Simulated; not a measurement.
# C: relaxing cell and atoms, phonons and elastic constants, part 2 of 2

Aim: for C, 3 runs in a chain (relaxing cell and atoms, phonons and elastic constants).

DFT PBEsol, scalar-relativistic, plane waves, PAW. Earlier steps stand in the parts before.

## Step 3: Phonons

It takes the final geometry of step 2.

input.yaml

```yaml
crystal:
  lattice:
    - [0.0, 1.7769063382, 1.7769063382]
    - [1.7769063382, 0.0, 1.7769063382]
    - [1.7769063382, 1.7769063382, 0.0]
  atoms:
    - { symbol: C, position: [0.0, 0.0, 0.0] }
    - { symbol: C, position: [0.25, 0.25, 0.25] }
scf:
  occupations: { method: fixed }
output: {}
hamiltonian:
  xc: pbesol
kpoints:
  mp_grid: { grid: [10, 10, 10] }
phonons:
  method: dfpt
  dielectric: true
  rigid_motions: translations
```

The run is started by

```
> dft run input.yaml --threads 8 --pin off --max-ram 24576MiB --backend cpu --events-out ev --progress --plain --runs-dir out
```

Log, cut to the lines that bear on the results:

```text
Warning: RAYON_NUM_THREADS=8 ignored (pool sized by the plan → 8); use --threads N
[...]
Pseudopotentials: kind: paw
Pseudopotential: C, paw, valence charge 4, recommended cutoff 420 eV (normal), C.paw
Functional definition: PBEsol
[...]
Crystal: 2 atoms, lattice volume = 11.221 Å³
Basis set: ecut = 420 eV, 229 PW (Γ), exchange–correlation on 40×40×40 points (8 copies of the dense FFT grid, shifted against one another)
Bands: 8, of which v1, the nominal top of the filled ones, is band 4 counted from 1 (3 counted from 0)
Symmetry: 48 space group operations
k-points: 171 of 1000 (irreducible under 4 space group operations, time reversal used)
[...]
SCF iter   1: F=—  HF=-493.336676 eV  |F-HF|=—  |Δ(HF+E_count)|=         —  Δρ=5.66e-3  dr2=2.91e-3  ethr=1.77e-3  ⟨swp⟩=3.9  Hψ=8144  notcnv=0  defer=264
[...]
NSCF: frozen V_eff on 2 k-points
[...]
    site 0:
        -0.00000    0.00000    0.00000
         0.00000   -0.00000   -0.00000
         0.00000    0.00000   -0.00000
    site 1:
         0.00000   -0.00000   -0.00000
        -0.00000    0.00000    0.00000
        -0.00000   -0.00000    0.00000
  Z* charge neutrality: 5.564e-4 e pre-enforcement
  solved inside a basis spanned on kpoints, on 10×10×10 k-points, its susceptibility summed on 14×14×14: ε∞ is read to err by 1.6e-2, Z* by 4.4e-3 e (field_mesh: kpoints solves on kpoints)
  optical modes at Γ without the LO–TO term, one row a degenerate level:
      ω (cm⁻¹)  modes    IR ((D/Å)²/amu)
       1306.28      3             0.0000
  optical modes at Γ + LO–TO along q̂ = [1.0000, 0.0000, 0.0000]:
      ω (cm⁻¹)  modes    IR ((D/Å)²/amu)
       1306.28      3             0.0000
  optical modes at Γ + LO–TO along q̂ = [0.0000, 1.0000, 0.0000]:
      ω (cm⁻¹)  modes    IR ((D/Å)²/amu)
       1306.28      3             0.0000
  optical modes at Γ + LO–TO along q̂ = [0.0000, 0.0000, 1.0000]:
      ω (cm⁻¹)  modes    IR ((D/Å)²/amu)
       1306.28      3             0.0000
```

Run time: 2.1 s. Hardware: 8 threads of Intel Xeon Platinum 8488C (Sapphire Rapids), shared host; peak memory 0.46 GiB.

Optical levels at the zone centre, without the three acoustic modes and without the macroscopic field of LO modes (i: imaginary):

```
cm⁻¹    THz  modes  IR intensity ((D/Å)²/amu)
1306  39.16      3                       0.00
```

Born effective charges (e), diagonal parts, one row a distinct site:

```csv
atom,Z*xx,Z*yy,Z*zz,mean
C1,0.00,0.00,0.00,0.00
```

## Step 4: Elastic constants

It takes the final geometry of step 2.

Changes to input.yaml since step 3:

```diff
@@ -10,3 +10,4 @@
   occupations: { method: fixed }
-output: {}
+output:
+  stress: true
 hamiltonian:
@@ -15,5 +16,4 @@
   mp_grid: { grid: [10, 10, 10] }
-phonons:
-  method: dfpt
-  dielectric: true
-  rigid_motions: translations
+elastic:
+  mode: relaxed_ion
+  stencil: two_point
```

The run is started by

```
> dft run input.yaml --threads 8 --pin off --max-ram 24576MiB --backend cpu --events-out ev --progress --plain --runs-dir out
```

Log, cut to the lines that bear on the results:

```text
Warning: RAYON_NUM_THREADS=8 ignored (pool sized by the plan → 8); use --threads N
[...]
[... 3 set-up lines as earlier in the session ...]
[...]
Crystal: 2 atoms, lattice volume = 11.221 Å³
Basis set: ecut = 420 eV, 229 PW (Γ), exchange–correlation on 36×36×36 points (8 copies of the dense FFT grid, shifted against one another)
Bands: 8, of which v1, the nominal top of the filled ones, is band 4 counted from 1 (3 counted from 0)
[... 2 set-up lines as earlier in the session ...]
k-points: 47 of 1000
[...]
SCF iter   1: F=—  HF=-493.336700 eV  |F-HF|=—  |Δ(HF+E_count)|=         —  Δρ=5.66e-3  dr2=2.91e-3  ethr=1.77e-3  ⟨swp⟩=3.9  Hψ=2237  notcnv=0  defer=70
[...]
  moduli (Voigt/Reuss/Hill, GPa): K = 448.52/448.52/448.52   G = 529.04/523.65/526.35   E = 1135.04   ν = 0.078
  mechanically stable: yes (min eigenvalue of sym C = 571.75 GPa)
  strain η (Voigt 11):  stress-route row diagonal C_11 = 1068.49 GPa, energy-path curvature d²(F+E_count+ΔE)/dδ²/Ω₀ = 1069.93 GPa
         δ    σ_11 (GPa)             F (eV)   n_scf  n_hpsi   n_pw
    -2.000e-3      -2.1414        -493.3356234       5   12872    229   relax 0 steps, max|allowed force component| 2.22e-16 eV/Å
     2.000e-3       2.1325        -493.3356863       4   11653    229   relax 0 steps, max|allowed force component| 1.94e-16 eV/Å
  strain η (Voigt 23):  stress-route row diagonal C_44 = 571.75 GPa, energy-path curvature d²(F+E_count+ΔE)/dδ²/Ω₀ = 573.23 GPa
         δ    σ_23 (GPa)             F (eV)   n_scf  n_hpsi   n_pw
    -2.000e-3      -1.1435        -493.3357226       2   14847    229   relax 3 steps, max|allowed force component| 3.84e-7 eV/Å
     2.000e-3       1.1435        -493.3357226       2   14785    229   relax 2 steps, max|allowed force component| 6.65e-7 eV/Å
```

It took 1.3 s on 8 threads of Intel Xeon Platinum 8488C (Sapphire Rapids), shared host; peak memory 0.35 GiB.

What follows for a polycrystal (Hill averages; density 3.555 g/cm³):

| quantity | value |
| --- | --- |
| bulk modulus B | 448.5 GPa |
| shear modulus G | 526.3 GPa |
| B/G | 0.85 |
| universal anisotropy index | 0.05 |
| sound speeds v_l, v_t | 17988, 12168 m/s |
| Debye temperature Θ | 2224 K |

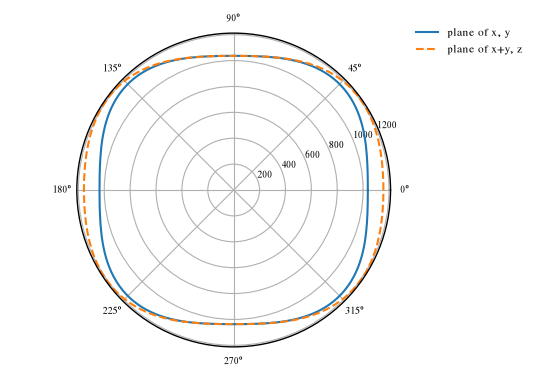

Young's modulus (GPa, as the radius) by direction in planes through the Cartesian axes; the angle runs from the first direction named to the second, and planes that repeat another are left out.

## Step 5: The runs side by side

This closing draws on all 2 parts.

```
step  volume (Å³/atom)  pressure (GPa)  energy (eV)  gap on the mesh (eV)    time
   2              5.61             0.0     -493.336                  4.07  0.88 s
```

```
                           quantity                                                                      value
relaxed cell, step 2 (conventional)  a = 3.554 Å, b = 3.554 Å, c = 3.554 Å, α = 90.00°, β = 90.00°, γ = 90.00°
                 optical modes at Γ                                                                  1306 cm⁻¹
               ε∞, principal values                                                                       5.87
              ε0 with the ions free                                                                        5.9
                  mean Born charges                                                                  C +0.00 e
        C11, C12, C44 (relaxed-ion)                                                         1068, 139, 572 GPa
       B, G, E (Hill) (relaxed-ion)                                                         449, 526, 1135 GPa
        Poisson ratio (relaxed-ion)                                                                       0.08
                  Debye temperature                                                                     2224 K
```

In words: All optical modes at Γ are real, so no distortion that keeps the cell lowers the energy to second order; that says nothing of other wave vectors. Of the static screening, 0 % comes from the ions' motion. Measured lines, each beside the nearest calculated frequency (matched by position alone): 1331 measured, 1306 calculated cm⁻¹; the first is 1330.6 cm⁻¹ (300 K; “Orientation Dependence of Cathodoluminescence and Photoluminescence Spectroscopy of Defects in Chemical-Vapor-Deposited Diamond Microcrystal”, 2020, pmc:7730111). It is stable against strain: the least eigenvalue of C is 572 GPa. B/G = 0.85 lies under 1.75, which by Pugh's rule of thumb suggests brittle behaviour; Young's modulus ranges from about 1037 to 1204 GPa with direction. A measured bulk modulus of C is 442 GPa (quoted in “Equation of state of cubic boron nitride at high pressures and temperatures”, 2007, arxiv:cond-mat/0702656); the calculated 449 GPa misses it by +1.5 %. 3 values of this kind are on record (442 to 444.8 GPa); this one was drawn at random among those near their median, those with a stated uncertainty first. The run is for a static lattice at zero temperature. Against the measured lattice constant a of C, 3.567 Å (powder; quoted in “Characterization of the Materials Synthesized by High Pressure-High Temperature Treatment of a Polymer Derived t-BC2N Ceramic”, 2011, pmc:5448883), the calculated 3.554 Å is off by -0.4 %. That is the cell relaxed with PBEsol, without thermal expansion or zero-point motion.

These are semilocal Kohn-Sham gaps, which aren't the measured quantity. Such gaps usually fall short of the measured ones.
